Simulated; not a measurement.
# Optical spectrum of Ba2SrN2, level by level, part 2 of 2

How far do the settings move the optical read-outs of Ba2SrN2?

DFT, PBE, plane-wave PAW, default files, scalar-relativistic, independent-particle optical response without local fields.

So far. Step 5 (Line width, 0.3 eV): The static polarisability goes from 10.9 to 11.5 Å, the least direct gap stays at 0.455 eV, the onset stays at 0.455 eV and the strongest peak goes from 3.21 to 3.29 eV, at about the same cost. Step 7 (Coarser mesh, 9×9×1): The static polarisability stays at 10.9 Å, the least direct gap stays at 0.455 eV, the onset stays at 0.455 eV and the strongest peak stays at 3.21 eV, in 69 % of the base run's time.

## 8. Functional r2SCAN

Against step 3, at the same geometry, the functional and the cutoff change.

One rung up from the GGA: a meta-GGA.

This step: DFT, r2SCAN, plane-wave PAW, default files, scalar-relativistic, independent-particle optical response without local fields.

File input.yaml:

```yaml
crystal:
  lattice:
    - [3.9021273572, 2.9e-09, 0.0]
    - [-1.9510636811, 3.3793414187, 0.0]
    - [0.0, 0.0, 20.95]
  atoms:
    - { symbol: Ba, position: [0.0, 0.0, 0.3581032631] }
    - { symbol: Ba, position: [0.3333333333, 0.6666666667, 0.6418967369] }
    - { symbol: Sr, position: [0.6666666667, 0.3333333333, 0.5] }
    - { symbol: "N", position: [0.0, 0.0, 0.581721346] }
    - { symbol: "N", position: [0.3333333333, 0.6666666667, 0.418278654] }
kpoints:
  mp_grid: { grid: [10, 10, 1] }
scf:
  occupations: { method: fermi_dirac, width: 0.1 }
hamiltonian:
  xc: r2scan
  pseudopotentials: { kind: paw }
output:
  optics:
    e_range: [0, 20]
    de: 0.05
    sigma: 0.1
    drude_damping: 0.05
    nscf_kmesh: { grid: [15, 15, 1] }
    bands: { spectra_wanted_up_to: 20 }
```

Total energies of two functionals don't compare. The cutoff isn't typed and follows the default for these files.

The run is started by

```bash
$ dft run input.yaml --threads 4 --pin off --max-ram 8192MiB --backend cpu --events-out ev --progress --plain --runs-dir out
```

Numbers of over 12 decimals in the logs are rounded to 6 here.

The log of the run:

```text
[...]
Crystal: 5 atoms, lattice volume = 276.260 Å³
Basis set: ecut = 500 eV, 6983 PW (Γ), exchange–correlation on 120×120×640 points (64 copies of the dense FFT grid, shifted against one another)
Bands: 25, of which v1, the nominal top of the filled ones, is band 20 counted from 1 (19 counted from 0)
[...]
k-points: 14 of 100
[...]
SCF 1 converged in 15 iterations: F = -16256.540142 eV  dr2 = 1.14e-12
[...]
SCF converged after 15 iterations
Free energy (F): -16256.540142 eV
[...]
Fermi energy:    2.866295 eV
[...]
(head of the table of spectra)
# eps_inf(xx yy zz) = 6.549587 6.549587 4.791422
# eps_inf_bands = all
# eps_inf_summed_bands(xx yy zz) = 6.537961 6.537961 4.779581
# eps_inf_completed(xx yy zz) = 6.549587 6.549587 4.791422
# k_sum = mesh_cells
# eps2_relative_error = 0.0004
# eps_inf_relative_error = 0.0038
# smearing_carriers = left_out (output.optics.smearing_carriers)
# f_sum_n_eff(xx yy zz) = 36.604613 36.604613 36.644599 of n_electrons = 40.000000
# f_sum_n_eff_momentum_only(xx yy zz) = 32.622296 32.622296 32.481127
# n_bands = 133
# n_bands_set_by = photon_energy
# valid_up_to_ev = 27.163745
# evaluated_top_ev = 63.700000
# all_electron_strengths = true
# band_completion = completed
# lanczos_steps = 6
# wanted_up_to_ev = 20.000000
# change_inside_cells = 0.0002 (estimated)
```

Run time: 93 s. Hardware: 4 threads of AMD EPYC 9R45, shared host; peak memory 3.2 GiB; 5.9 min of CPU time.

Read-outs, printed or worked out from the files:

- static polarisability along x: 9.252 Å
- onset (0.5 % absorbance, or the direct gap if higher): 0.5093 eV
- strongest absorbance peak: 3.432 eV
- peak absorbance: 21.72 %
- least direct gap on the mesh: 0.5093 eV
- bands summed: 133
- spectra valid up to: 27.16 eV
- program's estimate of the k-sum error in Im epsilon: 0.04 %
- electrons in the f-sum: 36.60

The absorbance of the free sheet has structure finer than the step of the table below, so its rows give means over 1 eV, whole bins alone (the curve runs from 0 to 20 eV). Peaks (eV: height): base run 3.2: 21.8, 5.5: 11.2, 7.2: 10.8, 8.8: 10.9, 14.7: 15.9, 18.0: 14.0, 18.8: 14.1; functional r2SCAN 3.5: 21.6, 5.8: 11.9, 7.6: 11.0, 9.6: 11.2, 13.1: 9.79, 15.4: 16.9, 18.9: 14.4.

The runs together. Absorbance of the free sheet against photon energy; means over each step:

| photon energy (eV) | base run (%) | functional r2SCAN (%) |
| --- | --- | --- |
| 1 | 3.50 | 2.97 |
| 2 | 6.38 | 5.50 |
| 3 | 15.3 | 11.4 |
| 4 | 9.19 | 12.6 |
| 5 | 8.63 | 6.81 |
| 6 | 9.06 | 10.2 |
| 7 | 9.18 | 7.88 |
| 8 | 8.65 | 9.74 |
| 9 | 9.51 | 9.21 |
| 10 | 4.63 | 7.42 |
| 11 | 4.11 | 4.65 |
| 12 | 5.58 | 3.83 |
| 13 | 5.80 | 6.02 |
| 14 | 10.3 | 6.27 |
| 15 | 12.2 | 12.3 |
| 16 | 11.3 | 11.7 |
| 17 | 11.0 | 11.6 |
| 18 | 11.7 | 10.9 |
| 19 | 13.0 | 12.3 |

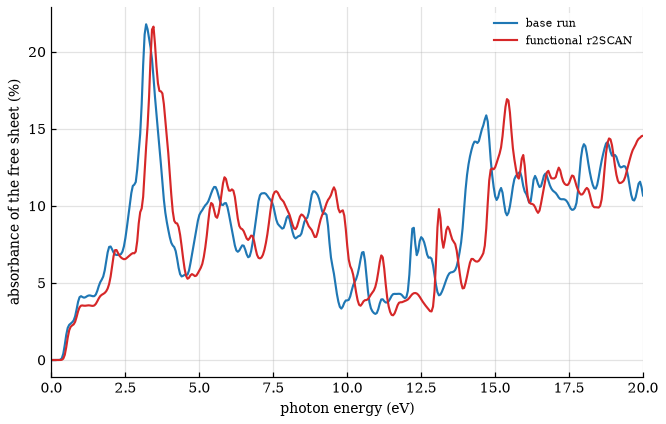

Absorbance of the free sheet against photon energy.

The static polarisability goes from 10.9 to 9.25 Å, the least direct gap goes from 0.455 to 0.509 eV, the onset goes from 0.455 to 0.509 eV and the strongest peak goes from 3.21 to 3.43 eV, at 1.4 times the base run's time.

## 9. The ladder

Missteps, static runs and runs along another axis are left out of this table.

Times are for 4 threads of AMD EPYC 9R45, shared host. The series side by side:

| no. | run | static polarisability along x (Å) | onset (0.5 % absorbance, or the direct gap if higher) (eV) | strongest absorbance peak (eV) | time | memory (GiB) |
| --- | --- | --- | --- | --- | --- | --- |
| 1 | spectrum | 10.94 | 0.4547 | 3.208 | 67 s | 2.5 |
| 2 | line width, 0.3 eV | 11.52 | 0.4547 | 3.286 | 54 s | 2.5 |
| 3 | coarser mesh, 9×9×1 | 10.94 | 0.4547 | 3.208 | 46 s | 1.7 |
| 4 | functional r2SCAN | 9.252 | 0.5093 | 3.432 | 93 s | 3.2 |

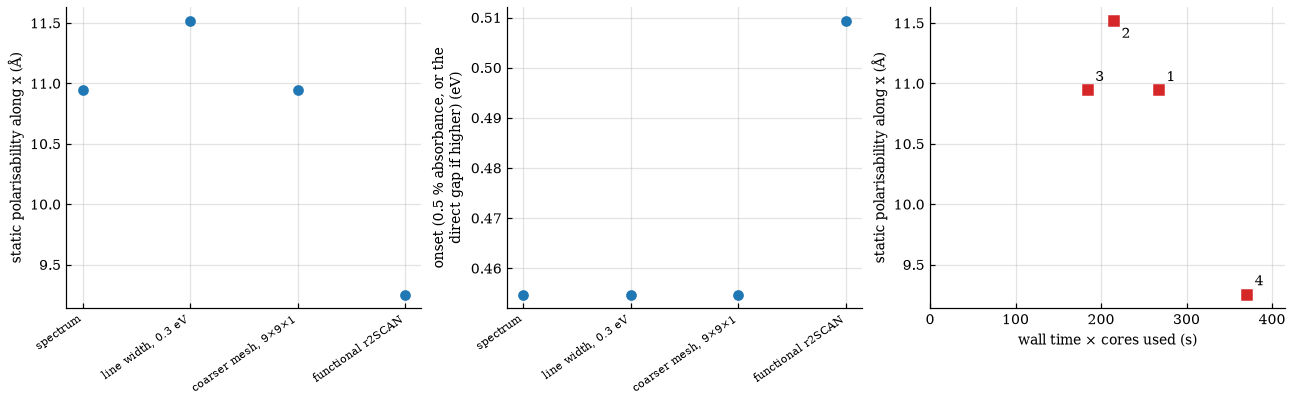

The series as plots; the last panel sets the first result against cost, with the runs numbered as in the table.

## 10. Outcome

| Property | Result |
| --- | --- |
| static polarisability along x | 10.9 Å |
| onset (0.5 % absorbance, or the direct gap if higher) | 0.455 eV |
| strongest absorbance peak | 3.21 eV |
| peak absorbance | 21.8 % |

What this shows: The static polarisability, missteps apart, moves most in “functional r2SCAN” (-15 %) and “line width, 0.3 eV” (+5 %). It changes by under 1 % in “coarser mesh, 9×9×1”. Lines 0.1 eV wide carry a tail of absorption under the direct gap, past the threshold already at 0.41 eV. Across the runs of step 9 the static polarisability along x runs from 9.25 Å (functional r2SCAN) to 11.5 Å (line width, 0.3 eV), while the wall time spans a factor of 2.0. Excitons and phonon-assisted transitions are missing, and so are local fields; PBE gaps are as a rule too small, which pulls the onset down and the polarisability up. In the base run ε includes the program's bounded estimate of what the bands above those summed add. Spin-orbit coupling is left out although heavy atoms are present. In the base run the cell is 20.9 Å high, and the in-plane polarisability is (ε − 1) times that height over 4π; a run in another cell uses its own height.

[Logs are printed without paths, hosts, clocks, repeated set-up lines and the standing remarks that a program may print on its own settings, such as how far it seeks lower states.]

[Hosts, paths, dates, database ids (printed as entryN), source tags and the programs' standing remarks are cut or masked in the printed files.]
